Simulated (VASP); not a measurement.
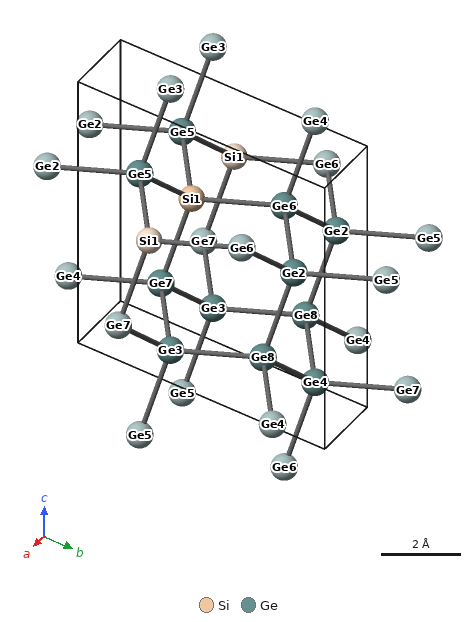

Figure 1. The structure as given in the input (ball-and-stick view of the reduced cell, seen slightly off an axis; neighbours outside the cell are drawn fainter; atoms are numbered from 1 in the order of the input). An atom can appear more than once, as a periodic image. Near neighbours in the periodic cell (some may lie outside the picture): Si has 4 Ge at 2.45 Å; Ge has 4 Ge at 2.45 Å; Ge has 2 Ge at 2.45 Å and 2 Si at 2.45 Å; Ge has 3 Ge at 2.45 Å and 1 Si at 2.45 Å.

## Run report: Ge₇Si, single-point calculation (part 1 of 2)

Ge₇Si (defect cell, 8 atoms in the cell), computed with Kohn-Sham DFT of a periodic cell, LDA, VASP PAW LDA potentials, recommended, no spin polarisation (VASP 6.6.1).

The structure derives from an entry of the Crystallography Open Database. It belongs to a series of runs on one base structure; here: grid = ENCUT=400 dk=0.6 cell=2x2x1 ISMEAR=0 SIGMA=0.05 LREAL=Auto EDIFF=1e-06.

**INCAR**
```
PREC = Accurate ; ENCUT = 400
EDIFF = 1E-6 ; ISMEAR = 0
SIGMA = 0.05 ; LREAL = Auto
LASPH = True ; NELM = 120
ALGO = Fast ; ISIF = 2
LWAVE = False ; LCHARG = False
NBANDS = 59
```

**KPOINTS**
```
regular mesh
0
Gamma
  4 4 4
```

**POSCAR**
```
SiGe7
1.0
    0.0000000000      5.6578200000      5.6578200000
    5.6578200000      0.0000000000      5.6578200000
    2.8289100000      2.8289100000      0.0000000000
Si Ge
1 7
Direct
    0.3750000000      0.3750000000      0.7500000000
    0.3750000000      0.8750000000      0.7500000000
    0.8750000000      0.3750000000      0.7500000000
    0.8750000000      0.8750000000      0.7500000000
    0.2500000000      0.2500000000      0.5000000000
    0.2500000000      0.7500000000      0.5000000000
    0.7500000000      0.2500000000      0.5000000000
    0.7500000000      0.7500000000      0.5000000000
```

Hardware: 1 thread of Intel Xeon (Emerald Rapids), 450 GiB of memory available, shared host.

Run as:
```bash
cat potpaw_LDA.64/Si/POTCAR potpaw_LDA.64/Ge_d/POTCAR > POTCAR
mpirun -np 1 vasp_std > vasp.out
```

**OSZICAR**
```
N       E                     dE             d eps       ncg     rms          rms(c)
DAV:   1     0.108640917093E+04    0.10864E+04   -0.42593E+04  2907   0.396E+03
DAV:   2     0.167769490964E+03   -0.91864E+03   -0.90072E+03  2478   0.940E+02
DAV:   3    -0.265424528832E+02   -0.19431E+03   -0.19028E+03  2666   0.237E+02
DAV:   4    -0.422993752644E+02   -0.15757E+02   -0.15597E+02  2850   0.756E+01
DAV:   5    -0.427342054773E+02   -0.43483E+00   -0.43354E+00  2793   0.139E+01    0.694E+00
RMM:   6    -0.422576615474E+02    0.47654E+00   -0.26766E-01  2979   0.297E+00    0.405E+00
RMM:   7    -0.420143935764E+02    0.24327E+00   -0.46600E-01  3025   0.317E+00    0.260E-01
RMM:   8    -0.420211334404E+02   -0.67399E-02   -0.66010E-02  3185   0.143E+00    0.185E-01
RMM:   9    -0.420232520032E+02   -0.21186E-02   -0.20616E-02  3872   0.674E-01    0.240E-01
RMM:  10    -0.420235268470E+02   -0.27484E-03   -0.25076E-03  3982   0.189E-01    0.307E-01
RMM:  11    -0.420235682119E+02   -0.41365E-04   -0.40832E-04  3708   0.692E-02    0.154E-01
RMM:  12    -0.420235908504E+02   -0.22639E-04   -0.90138E-05  3065   0.382E-02    0.948E-02
RMM:  13    -0.420235842302E+02    0.66202E-05   -0.24763E-05  2443   0.185E-02    0.619E-02
RMM:  14    -0.420235800223E+02    0.42079E-05   -0.42510E-06  2156   0.855E-03    0.441E-02
RMM:  15    -0.420235710498E+02    0.89725E-05   -0.73921E-06  2846   0.216E-02    0.143E-02
RMM:  16    -0.420235685400E+02    0.25098E-05   -0.26925E-06  2105   0.107E-02    0.563E-03
RMM:  17    -0.420235674103E+02    0.11296E-05   -0.26064E-06  2166   0.856E-03    0.248E-03
RMM:  18    -0.420235674237E+02   -0.13311E-07   -0.39371E-07  1507   0.311E-03
   1 F= -.42023567E+02 E0= -.42022810E+02  d E =-.151480E-02
```

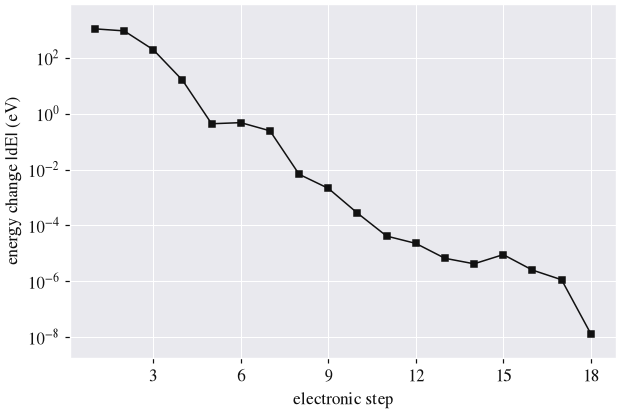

Figure 2. Convergence of the self-consistent field: energy change |dE| against the electronic step. It takes 18 electronic steps.

**Parts of OUTCAR**
```
PREC = Accurate
   ENCUT = 400
   EDIFF = 1E-6
   ISMEAR = 0
   LREAL = Auto
   LASPH = True
   NELM = 120
   ISIF = 2

 Found     21 irreducible k-points:

 Following reciprocal coordinates:
            Coordinates               Weight
  0.000000  0.000000  0.000000      1.000000
  0.250000  0.000000  0.000000      4.000000
  0.500000  0.000000  0.000000      2.000000
  0.250000  0.250000  0.000000      2.000000
  0.500000  0.250000  0.000000      4.000000
 -0.250000  0.250000  0.000000      2.000000
   k-points           NKPTS =     21   k-points in BZ     NKDIM =     21   number of bands    NBANDS=     59
   number of dos      NEDOS =    301   number of ions     NIONS =      8
   total plane-waves  NPLWV =  81648
   dimension x,y,z NGX =    54 NGY =   54 NGZ =   28
   dimension x,y,z NGXF=   108 NGYF=  108 NGZF=   56
   ions per type =               1   7
   NGX,Y,Z   is equivalent  to a cutoff of  11.22, 11.22, 11.64 a.u.
   NGXF,Y,Z  is equivalent  to a cutoff of  22.44, 22.44, 23.27 a.u.
 SYSTEM =  unknown system
   PREC   = accura    normal or accurate (medium, high low for compatibility)
   ISTART =      0    job   : 0-new  1-cont  2-samecut
   ICHARG =      2    charge: 1-file 2-atom 10-const
   ISPIN  =      1    spin polarized calculation?
   LNONCOLLINEAR =      F non collinear calculations
   LSORBIT =      F    spin-orbit coupling
   LASPH  =      T    aspherical Exc in radial PAW
   ENCUT  =  400.0 eV  29.40 Ry    5.42 a.u.  13.05 13.05  6.52*2*pi/ulx,y,z
   NELM   =    120;   NELMIN=  2; NELMDL= -5     # of ELM steps
   EDIFF  = 0.1E-05   stopping-criterion for ELM
   LREAL  =      T    real-space projection
   EDIFFG = 0.1E-04   stopping-criterion for IOM
   NSW    =      0    number of steps for IOM
   IBRION =     -1    ionic relax: 0-MD 1-quasi-New 2-CG
   NFREE  =      0    steps in history (QN), initial steepest desc. (CG)
   ISIF   =      2    stress and relaxation
   ISYM   =      2    0-nonsym 1-usesym 2-fastsym
   POTIM  = 0.5000    time-step for ionic-motion
   TEBEG  =    0.0;   TEEND  =   0.0 temperature during run
   PSTRESS=    0.0 pullay stress
   NELECT =     102.0000    total number of electrons
   NUPDOWN=      -1.0000    fix difference up-down
   EMIN   =  10.00;   EMAX   =-10.00  energy-range for DOS
   EFERMI =   0.00;   METHOD = LEGACY
   ISMEAR =     0;   SIGMA  =   0.05  broadening in eV -4-tet -1-fermi 0-gaus
   EFERMI_NEDOS =   21; number of points for ismear=-14 and -15
   IALGO  =     68    algorithm
   IMIX   =      4    mixing-type and parameters
     AMIX     =   0.40;   BMIX     =  1.00
     AMIX_MAG =   1.60;   BMIX_MAG =  1.00
  volume/ion in A,a.u.               =      22.64       152.78
  Fermi-wavevector in a.u.,A,eV,Ry     =   1.351945  2.554806 24.868128  1.827756
  Thomas-Fermi vector in A             =   2.479325
   LORBIT       =      0    0 simple, 1 ext, 2 COOP (PROOUT), +10 PAW based schemes
   GGA     = CA    functional components
   LHFCALC =     F    Hartree Fock is set to
   AEXX    =    0.0000 exact exchange contribution
   IVDW    =     0    specifies the selected vdW correction
   LEPSILON=     F    determine dielectric tensor
   LRPA    =     F    only Hartree local field effects (RPA)
 non-spin polarized calculation
 RMM-DIIS sequential band-by-band and
 Gauss-broadening in eV      SIGMA  =   0.05
  energy-cutoff  :      400.00
  volume of cell :      181.11
 maximum number of plane-waves:      3339
 NGX is ok and might be reduce to    54
   NGX = 27   NGY = 27   NGZ = 13

 number of electron     101.9999975 magnetization

 Free energy of the ion-electron system (eV)
  ---------------------------------------------------
  ext. energy  EPLUGINS =         0.00000000
  ---------------------------------------------------
  free energy    TOTEN  =       -42.02356742 eV

  energy without entropy =      -42.02205263  energy(sigma->0) =      -42.02281003

 E-fermi :   4.7289     XC(G=0): -10.1427     alpha+bet :-10.3716

 val. band max:        4.7205376800   @ k =   0.0000   0.0000   0.0000
 cond. band min:       4.7894175131   @ k =   0.0000   0.0000   0.5000
 fundamental gap:      0.0688798331
 Fermi energy:         4.7289455032

 k-point     1 :       0.0000    0.0000    0.0000
  band No.  band energies     occupation
      1     -20.1802      2.00000
      2     -20.1791      2.00000
      3     -20.1732      2.00000
      4     -20.1716      2.00000
      5     -20.1651      2.00000
      6     -20.1557      2.00000
      7     -20.1376      2.00000
      8     -20.1361      2.00000
      9     -20.1133      2.00000
     10     -20.1120      2.00000
     11     -20.1006      2.00000
     12     -20.0831      2.00000
     13     -20.0762      2.00000
     14     -20.0723      2.00000
     15     -20.0325      2.00000
     16     -20.0024      2.00000
     17     -19.9975      2.00000
     18     -19.9766      2.00000
     19     -19.9766      2.00000
     20     -19.9760      2.00000
     21     -19.9467      2.00000
     22     -19.9367      2.00000
     23     -19.9359      2.00000
     24     -19.9273      2.00000
     25     -19.9261      2.00000
     26     -19.9056      2.00000
     27     -19.9051      2.00000
     28     -19.8988      2.00000
     29     -19.8958      2.00000
     30     -19.8862      2.00000
     31     -19.8840      2.00000
     32     -19.8767      2.00000
     33     -19.8603      2.00000
     34     -19.8509      2.00000
     35     -19.8501      2.00000
     36      -7.9133      2.00000
     37      -5.9443      2.00000
     38      -5.7043      2.00000
     39      -4.1393      2.00000
     40      -3.9126      2.00000
     41      -2.8416      2.00000
     42      -2.6611      2.00000
     43       1.7018      2.00000
     44       1.7059      2.00000
     45       3.3256      2.00000
     46       3.3283      2.00000
     47       3.3588      2.00000
     48       3.3720      2.00000
     49       4.6907      1.72027
     50       4.6951      1.66182
     51       4.7151      1.30444
     52       4.7205      1.18797
     53       4.8022      0.03831
     54       5.0664      0.00000
     55       5.3567      0.00000
     56       5.4774      0.00000
     57       7.2125      0.00000
     58       7.2137      0.00000
     59       7.2166      0.00000

 k-point     2 :       0.2500    0.0000    0.0000
  band No.  band energies     occupation
      1     -20.1861      2.00000
      2     -20.1795      2.00000
      3     -20.1786      2.00000
      4     -20.1732      2.00000
      5     -20.1639      2.00000
      6     -20.1594      2.00000
      7     -20.1371      2.00000
      8     -20.1324      2.00000
      9     -20.1137      2.00000
     10     -20.1006      2.00000
     11     -20.0946      2.00000
     12     -20.0752      2.00000
     13     -20.0725      2.00000
     14     -20.0703      2.00000
     15     -20.0361      2.00000
     16     -20.0029      2.00000
     17     -19.9989      2.00000
     18     -19.9784      2.00000
     19     -19.9765      2.00000
     20     -19.9760      2.00000
     21     -19.9501      2.00000
     22     -19.9447      2.00000
     23     -19.9383      2.00000
     24     -19.9282      2.00000
     25     -19.9264      2.00000
     26     -19.9176      2.00000
     27     -19.9046      2.00000
     28     -19.9043      2.00000
     29     -19.8948      2.00000
     30     -19.8784      2.00000
     31     -19.8777      2.00000
     32     -19.8708      2.00000
     33     -19.8602      2.00000
     34     -19.8510      2.00000
     35     -19.8482      2.00000
     36      -7.7279      2.00000
     37      -6.3774      2.00000
     38      -5.7134      2.00000
     39      -4.8225      2.00000
     40      -3.1184      2.00000
     41      -2.6183      2.00000
     42      -1.8271      2.00000
     43       1.2026      2.00000
     44       1.8802      2.00000
     45       2.1019      2.00000
     46       2.4235      2.00000
     47       3.0012      2.00000
     48       3.4734      2.00000
     49       3.4798      2.00000
     50       4.3833      2.00000
     51       4.3900      2.00000
     52       5.0120      0.00000
     53       5.5276      0.00000
     54       5.7636      0.00000
     55       6.1007      0.00000
     56       6.6027      0.00000
     57       7.6496      0.00000
     58       7.6546      0.00000
     59       8.1565      0.00000
```

The LDA single point behind this (8 atoms in its input) took 6.4 min of wall time on one MPI rank of Intel Xeon Platinum 8559C (Emerald Rapids). The machine was shared with other jobs, which can slow a run.
